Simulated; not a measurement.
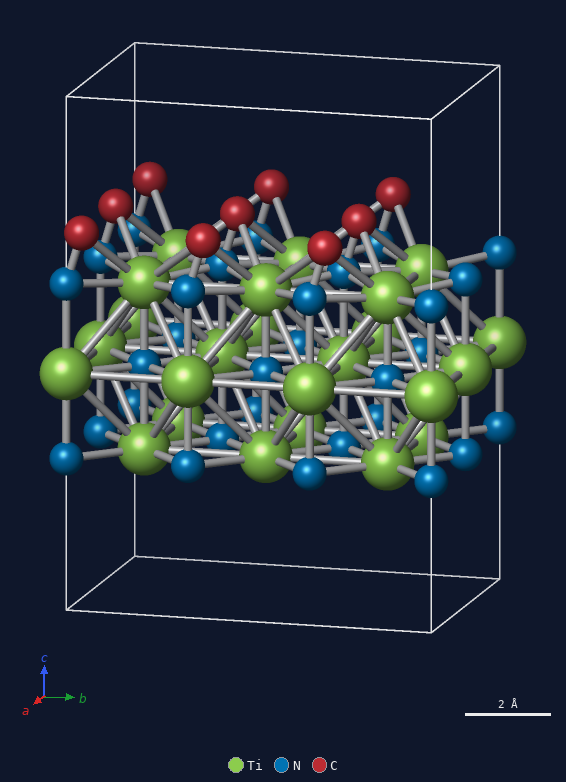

The starting structure (ball-and-stick view of the 2 × 3 repeat of the cell, with the vacuum cut short, seen slightly off an axis). An atom can appear more than once, as a periodic image.

# Run report: Ti3CN3, geometry relaxation (part 1 of 2)

The run: geometry relaxation of Ti3CN3 (slab, 7 atoms in the cell). Method and program: DFT PBE, scalar-relativistic, plane waves, PAW, PAW set soft_1, no spin polarisation.

The structure derives from an entry of the Crystallography Open Database. The input holds or restrains some coordinates. Forces given for the steps count only the free coordinates.

**The input**
```yaml
crystal:
  lattice:
    - [3.0028555063, 0.0, 0.0]
    - [0.0, 3.0028555063, 0.0]
    - [0.0, 0.0, 19.7584944394]
  atoms:
    - { symbol: Ti, position: [0.5, 0.5, 0.2024445745] }
    - { symbol: "N", position: [0.0, 0.0, 0.2024445745] }
    - { symbol: Ti, position: [0.0, 0.0, 0.3072496205] }
    - { symbol: "N", position: [0.5, 0.5, 0.3055678855] }
    - { symbol: Ti, position: [0.5, 0.5, 0.4076776406] }
    - { symbol: "N", position: [0.0, 0.0, 0.4179718482] }
    - { symbol: C, position: [0.0, 0.125, 0.4815999617] }
basis:
  ecutwfc: 420
kpoints:
  mp_grid: { grid: [9, 9, 1] }
hamiltonian:
  xc: pbe
  pseudopotentials: { kind: paw, paw: { folder: soft_1 } }
scf:
  occupations: { method: gaussian, width: 0.1 }
output:
  forces: true
  eigenvalues: true
relax:
  adjacent_minimum: "off"
  f_tol: 0.025
  max_steps: 16
  constraints: [{ sites: [0, 1, 2, 3, 4, 5] }, { sites: [6], fix: xy }]
efield:
  axis: 3
  dipole_correction: true
  ramp_width: 0.04
```

Run as:
```bash
dft run input.yaml --threads 2 --pin off --max-ram 6144MiB --backend cpu --events-out ev --progress --plain --runs-dir out
```

**What the program printed**
```
Engine: dft, x86_64-unknown-linux-gnu
Pseudopotentials: kind: paw
Pseudopotential: Ti, paw, valence charge 12, recommended cutoff 420 eV (normal), [file]
Pseudopotential: N, paw, valence charge 5, recommended cutoff 420 eV (normal), [file]
Pseudopotential: C, paw, valence charge 4, recommended cutoff 420 eV (normal), [file]
Functional definition: PBE
  parameter kappa = 0.804
  parameter beta = 0.06672455060314922
  exchange = pbe_x(kappa = kappa, mu = beta*pi^2/3)
  correlation = pbe_c(beta = beta)
Crystal: 7 atoms, lattice volume = 178.165 Å³
Basis set: ecut = 420 eV, 3379 PW (Γ), exchange–correlation on 48×48×270 points (8 copies of the dense FFT grid, shifted against one another)
Bands: 35, of which v1, the nominal top of the filled ones, is band 28 counted from 1 (27 counted from 0)
Symmetry: 2 space group operations
Space group: Pm (ITA 6), of the structure as read, at distance tolerance 5.6e-5 Å
k-points: 25 of 81 (time reversal used)
Non-local potential: Ti, projectors of the file, l = 0: 3, l = 1: 2, l = 2: 3, l = 3: 1
Non-local potential: N, projectors of the file, l = 0: 2, l = 1: 2, l = 2: 1
Non-local potential: C, projectors of the file, l = 0: 2, l = 1: 2, l = 2: 1
PAW form: soft (Blöchl's): semilocal exchange-correlation on the pseudo side does not see the compensation charge
PAW one-centre angular grid: Ti, 590 points (default); XC on 64 Gauss nodes
PAW one-centre angular grid: N, 110 points (default); XC on 64 Gauss nodes
PAW one-centre angular grid: C, 110 points (default); XC on 64 Gauss nodes
Initial density: superposition of atomic densities (neutral atoms: chi_scale 0, normalization atom)
Initial wavefunctions: pseudopotential atomic-orbital guess
Functional: x = pbe(κ = 0.804, μ = 0.2195149727645171), c = pbe(β = 0.06672455060314922)
SCF iter   1: F=—  HF=-8915.122553 eV  |F-HF|=—  |Δ(HF+E_count)|=         —  Δρ=1.13e-1  dr2=3.43e1  ethr=3.10e-3  p=-0.000 e·Å  D=-3.73e-8 V/Å  ΔV_dip=0.00 eV  dr2_dipole=1.63e0  V_vac-E_F(+/−)=7.88/7.88 eV  ⟨swp⟩=8.2  Hψ=4756  notcnv=0
efield: sawtooth ramp at fractional position 0.8220 (placed from the atoms, in the widest stretch of the axis that holds none; the zero of the levels goes with the place), width 0.0400; the density the first Hamiltonian is built on has a dipole p = -0.000 e·Å; the dipole correction subtracts the counter field D = -3.73e-8 V/Å, which shifts the + side's vacuum level by +0.00 eV against the − side's; the planar-averaged density in the ramp window peaks in size at 6.5e-7 e/Å³
preconditioner: auto → LDOS  [metal: Δε(μ)=0.081 eV  Ē_g=10.531 eV  σ=0.100 eV  W_gap=0.39  n_scr=34 (ndim 8)  ℏωp=15.5 eV  f_vac=0.543  D(μ)=2.63/eV (n_scr^D=10)  β→1.0]
SCF iter   2: F=—  HF=-8917.787998 eV  |F-HF|=—  |Δ(HF+E_count)|=    2.67e0  Δρ=1.68e-1  dr2=1.20e2  ethr=3.10e-3  p=-0.411 e·Å  D=-4.17e-1 V/Å  ΔV_dip=8.24 eV  dr2_dipole=3.89e1  V_vac-E_F(+/−)=7.17/-1.07 eV  ⟨swp⟩=12.5  Hψ=5178  notcnv=0  defer=46  recentre
SCF iter   3: F=—  HF=-8908.243184 eV  |F-HF|=—  |Δ(HF+E_count)|=    9.54e0  Δρ=3.71e-2  dr2=5.89e0  ethr=3.10e-3  p=-0.091 e·Å  D=-9.20e-2 V/Å  ΔV_dip=1.82 eV  dr2_dipole=9.27e-1  V_vac-E_F(+/−)=7.14/5.34 eV  ⟨swp⟩=8.8  Hψ=3699  notcnv=0  defer=45
SCF iter   4: F=—  HF=-8907.465042 eV  |F-HF|=—  |Δ(HF+E_count)|=   7.78e-1  Δρ=1.11e-2  dr2=9.64e-1  ethr=3.10e-3  p=-0.020 e·Å  D=-1.99e-2 V/Å  ΔV_dip=0.39 eV  dr2_dipole=4.72e-1  V_vac-E_F(+/−)=6.85/6.44 eV  ⟨swp⟩=6.0  Hψ=1823  notcnv=0  defer=43
SCF iter   5: F=—  HF=-8907.370040 eV  |F-HF|=—  |Δ(HF+E_count)|=   9.50e-2  Δρ=5.44e-3  dr2=3.97e-1  ethr=1.75e-3  p=-0.070 e·Å  D=-7.07e-2 V/Å  ΔV_dip=1.40 eV  dr2_dipole=2.50e-1  V_vac-E_F(+/−)=6.77/5.36 eV  ⟨swp⟩=2.8  Hψ=1263  notcnv=0  defer=33
SCF iter   6: F=—  HF=-8907.302985 eV  |F-HF|=—  |Δ(HF+E_count)|=   6.71e-2  Δρ=3.10e-3  dr2=6.49e-2  ethr=7.22e-4  p=-0.163 e·Å  D=-1.66e-1 V/Å  ΔV_dip=3.27 eV  dr2_dipole=3.44e-2  V_vac-E_F(+/−)=6.80/3.52 eV  ⟨swp⟩=4.9  Hψ=1415  notcnv=0  defer=39
SCF iter   7: F=—  HF=-8907.292507 eV  |F-HF|=—  |Δ(HF+E_count)|=   1.05e-2  Δρ=1.64e-3  dr2=3.47e-2  ethr=1.18e-4  p=-0.243 e·Å  D=-2.47e-1 V/Å  ΔV_dip=4.88 eV  dr2_dipole=1.76e-2  V_vac-E_F(+/−)=6.79/1.90 eV  ⟨swp⟩=3.8  Hψ=1595  notcnv=0  defer=36
SCF iter   8: F=—  HF=-8907.291020 eV  |F-HF|=—  |Δ(HF+E_count)|=   1.49e-3  Δρ=1.10e-3  dr2=8.15e-3  ethr=6.30e-5  p=-0.242 e·Å  D=-2.46e-1 V/Å  ΔV_dip=4.86 eV  dr2_dipole=3.22e-3  V_vac-E_F(+/−)=6.77/1.91 eV  ⟨swp⟩=1.7  Hψ=1006  notcnv=0  defer=31
SCF iter   9: F=—  HF=-8907.290507 eV  |F-HF|=—  |Δ(HF+E_count)|=   5.13e-4  Δρ=5.03e-4  dr2=1.23e-3  ethr=1.48e-5  p=-0.240 e·Å  D=-2.44e-1 V/Å  ΔV_dip=4.82 eV  dr2_dipole=4.35e-4  V_vac-E_F(+/−)=6.77/1.95 eV  ⟨swp⟩=1.9  Hψ=975  notcnv=0  defer=30
SCF iter  10: F=-8907.290548 eV  HF=-8907.290529 eV  |F-HF|=1.84e-5  |Δ(HF+E_count)|=   2.22e-5  Δρ=5.45e-5  dr2=8.00e-6  ethr=2.84e-8  p=-0.233 e·Å  D=-2.37e-1 V/Å  ΔV_dip=4.68 eV  dr2_dipole=1.09e-6  V_vac-E_F(+/−)=6.77/2.09 eV  ⟨swp⟩=20.3  Hψ=7061  notcnv=0
SCF 1 converged in 10 iterations: F = -8907.290548 eV  dr2 = 8.00e-6
  greatest PAW one-centre occupation: 0.999 electrons in one spin orbital (limit 2), on the Ti atom at site 0 (counted from 0), in its partial waves of l = 0
relax step   1: F+E_penalty+E_count = -8907.29054784 eV  Δ(F+E_penalty+E_count) = +0.000e0 eV  max|allowed force component| = 7.227e-1 eV/Å  Δτ_max = 0.0000 Å  (10 SCF iters, dr2 threshold 1.56e-5 eV, accepted)
Initial density: handed on by an earlier stage of this run
Initial wavefunctions: those handed on with the density
iter 1 solved again at ethr=1.07e-5 eV; its pass at ethr=3.10e-3 eV (dr2=5.87e-3 eV) is discarded
SCF iter   1: F=—  HF=-8907.296330 eV  |F-HF|=—  |Δ(HF+E_count)|=         —  Δρ=1.20e-3  dr2=5.98e-3  ethr=1.07e-5  p=-0.233 e·Å  D=-2.37e-1 V/Å  ΔV_dip=4.68 eV  dr2_dipole=1.74e-3  V_vac-E_F(+/−)=6.78/2.10 eV  ⟨swp⟩=2.0  Hψ=2556  notcnv=0
efield: sawtooth ramp at fractional position 0.8220 (handed on by an earlier solve), width 0.0400; the density the first Hamiltonian is built on has a dipole p = -0.233 e·Å; the dipole correction subtracts the counter field D = -2.37e-1 V/Å, which shifts the + side's vacuum level by +4.68 eV against the − side's; the planar-averaged density in the ramp window peaks in size at 3.2e-6 e/Å³
preconditioner: auto → LDOS  [metal: Δε(μ)=0.029 eV  Ē_g=8.518 eV  σ=0.100 eV  W_gap=0.16  n_scr=34 (ndim 8)  ℏωp=15.5 eV  f_vac=0.568  D(μ)=4.45/eV (n_scr^D=24)  β→1.0]
SCF iter   2: F=—  HF=-8907.295870 eV  |F-HF|=—  |Δ(HF+E_count)|=   4.60e-4  Δρ=4.18e-4  dr2=2.62e-4  ethr=1.07e-5  p=-0.232 e·Å  D=-2.35e-1 V/Å  ΔV_dip=4.65 eV  dr2_dipole=1.10e-5  V_vac-E_F(+/−)=6.75/2.10 eV  ⟨swp⟩=2.0  Hψ=1229  notcnv=0
SCF iter   3: F=—  HF=-8907.295854 eV  |F-HF|=—  |Δ(HF+E_count)|=   1.65e-5  Δρ=1.98e-4  dr2=1.67e-4  ethr=4.77e-7  p=-0.232 e·Å  D=-2.36e-1 V/Å  ΔV_dip=4.66 eV  dr2_dipole=3.16e-5  V_vac-E_F(+/−)=6.76/2.10 eV  ⟨swp⟩=3.0  Hψ=1638  notcnv=0
SCF iter   4: F=-8907.295830 eV  HF=-8907.295835 eV  |F-HF|=5.16e-6  |Δ(HF+E_count)|=   1.88e-5  Δρ=3.35e-5  dr2=5.96e-6  ethr=5.94e-8  p=-0.232 e·Å  D=-2.36e-1 V/Å  ΔV_dip=4.66 eV  dr2_dipole=1.42e-6  V_vac-E_F(+/−)=6.76/2.11 eV  ⟨swp⟩=10.4  Hψ=4546  notcnv=0
SCF 2 converged in 4 iterations: F = -8907.295830 eV  dr2 = 5.96e-6
relax step   2: F+E_penalty+E_count = -8907.29582986 eV  Δ(F+E_penalty+E_count) = -5.282e-3 eV  max|allowed force component| = 3.929e-1 eV/Å  Δτ_max = 0.0094 Å  (4 SCF iters, dr2 threshold 3.26e-5 eV, accepted)
SCF iter   1: F=—  HF=-8907.298599 eV  |F-HF|=—  |Δ(HF+E_count)|=         —  Δρ=1.43e-3  dr2=8.14e-3  ethr=1.51e-4  p=-0.232 e·Å  D=-2.36e-1 V/Å  ΔV_dip=4.66 eV  dr2_dipole=2.36e-3  V_vac-E_F(+/−)=6.77/2.11 eV  ⟨swp⟩=2.0  Hψ=1593  notcnv=0
efield: sawtooth ramp at fractional position 0.8220 (handed on by an earlier solve), width 0.0400; the density the first Hamiltonian is built on has a dipole p = -0.232 e·Å; the dipole correction subtracts the counter field D = -2.36e-1 V/Å, which shifts the + side's vacuum level by +4.66 eV against the − side's; the planar-averaged density in the ramp window peaks in size at 6.6e-6 e/Å³
preconditioner: auto → LDOS  [metal: Δε(μ)=0.032 eV  Ē_g=8.537 eV  σ=0.100 eV  W_gap=0.18  n_scr=34 (ndim 8)  ℏωp=15.5 eV  f_vac=0.568  D(μ)=4.33/eV (n_scr^D=16)  β→1.0]
SCF iter   2: F=—  HF=-8907.297951 eV  |F-HF|=—  |Δ(HF+E_count)|=   6.49e-4  Δρ=5.45e-4  dr2=4.35e-4  ethr=1.48e-5  p=-0.231 e·Å  D=-2.35e-1 V/Å  ΔV_dip=4.64 eV  dr2_dipole=1.23e-5  V_vac-E_F(+/−)=6.74/2.11 eV  ⟨swp⟩=2.0  Hψ=1438  notcnv=0
SCF iter   3: F=—  HF=-8907.297894 eV  |F-HF|=—  |Δ(HF+E_count)|=   5.67e-5  Δρ=2.31e-4  dr2=2.09e-4  ethr=7.91e-7  p=-0.232 e·Å  D=-2.35e-1 V/Å  ΔV_dip=4.65 eV  dr2_dipole=3.66e-5  V_vac-E_F(+/−)=6.75/2.11 eV  ⟨swp⟩=3.0  Hψ=1609  notcnv=0
SCF iter   4: F=—  HF=-8907.297873 eV  |F-HF|=—  |Δ(HF+E_count)|=   2.14e-5  Δρ=8.64e-5  dr2=3.47e-5  ethr=3.80e-7  p=-0.231 e·Å  D=-2.35e-1 V/Å  ΔV_dip=4.64 eV  dr2_dipole=7.53e-6  V_vac-E_F(+/−)=6.75/2.11 eV  ⟨swp⟩=2.0  Hψ=1110  notcnv=0
SCF iter   5: F=-8907.297870 eV  HF=-8907.297870 eV  |F-HF|=1.79e-7  |Δ(HF+E_count)|=   2.58e-6  Δρ=1.27e-5  dr2=4.61e-7  ethr=1.75e-8  p=-0.231 e·Å  D=-2.35e-1 V/Å  ΔV_dip=4.64 eV  dr2_dipole=7.17e-9  V_vac-E_F(+/−)=6.75/2.11 eV  ⟨swp⟩=11.5  Hψ=4268  notcnv=0
SCF 3 converged in 5 iterations: F = -8907.297870 eV  dr2 = 4.61e-7
relax step   3: F+E_penalty+E_count = -8907.29786976 eV  Δ(F+E_penalty+E_count) = -2.040e-3 eV  max|allowed force component| = 2.989e-2 eV/Å  Δτ_max = 0.0111 Å  (5 SCF iters, dr2 threshold 9.65e-6 eV, accepted)
SCF iter   1: F=—  HF=-8907.297767 eV  |F-HF|=—  |Δ(HF+E_count)|=         —  Δρ=9.06e-5  dr2=2.84e-5  ethr=6.79e-7  p=-0.231 e·Å  D=-2.35e-1 V/Å  ΔV_dip=4.64 eV  dr2_dipole=8.79e-6  V_vac-E_F(+/−)=6.75/2.11 eV  ⟨swp⟩=2.0  Hψ=1599  notcnv=0
efield: sawtooth ramp at fractional position 0.8220 (handed on by an earlier solve), width 0.0400; the density the first Hamiltonian is built on has a dipole p = -0.231 e·Å; the dipole correction subtracts the counter field D = -2.35e-1 V/Å, which shifts the + side's vacuum level by +4.64 eV against the − side's; the planar-averaged density in the ramp window peaks in size at 7.0e-6 e/Å³
preconditioner: auto → LDOS  [metal: Δε(μ)=0.028 eV  Ē_g=8.530 eV  σ=0.100 eV  W_gap=0.16  n_scr=34 (ndim 8)  ℏωp=15.5 eV  f_vac=0.568  D(μ)=4.43/eV (n_scr^D=24)  β→1.0]
SCF iter   2: F=—  HF=-8907.297882 eV  |F-HF|=—  |Δ(HF+E_count)|=   1.16e-4  Δρ=3.31e-5  dr2=1.82e-6  ethr=5.16e-8  p=-0.231 e·Å  D=-2.35e-1 V/Å  ΔV_dip=4.64 eV  dr2_dipole=1.77e-7  V_vac-E_F(+/−)=6.75/2.11 eV  ⟨swp⟩=2.2  Hψ=1471  notcnv=0
SCF iter   3: F=—  HF=-8907.297882 eV  |F-HF|=—  |Δ(HF+E_count)|=   2.28e-7  Δρ=1.55e-5  dr2=9.12e-7  ethr=3.31e-9  p=-0.231 e·Å  D=-2.35e-1 V/Å  ΔV_dip=4.64 eV  dr2_dipole=1.92e-7  V_vac-E_F(+/−)=6.75/2.11 eV  ⟨swp⟩=3.0  Hψ=1702  notcnv=0
SCF iter   4: F=-8907.297882 eV  HF=-8907.297882 eV  |F-HF|=4.76e-8  |Δ(HF+E_count)|=   5.28e-8  Δρ=2.65e-6  dr2=5.10e-8  ethr=1.82e-10  p=-0.231 e·Å  D=-2.35e-1 V/Å  ΔV_dip=4.64 eV  dr2_dipole=2.01e-8  V_vac-E_F(+/−)=6.75/2.11 eV  ⟨swp⟩=5.8  Hψ=4254  notcnv=0
SCF 4 converged in 4 iterations: F = -8907.297882 eV  dr2 = 5.10e-8
relax step   4: F+E_penalty+E_count = -8907.29788230 eV  Δ(F+E_penalty+E_count) = -1.254e-5 eV  max|allowed force component| = 1.797e-3 eV/Å  Δτ_max = 0.0008 Å  (4 SCF iters, accepted)
```

The PBE relaxation behind this (7 atoms in its input) took 23 s of wall time on 2 threads of Intel Xeon 6975P-C (Granite Rapids), with a peak memory of 0.55 GiB. The host was shared with other jobs. The program was a development build.
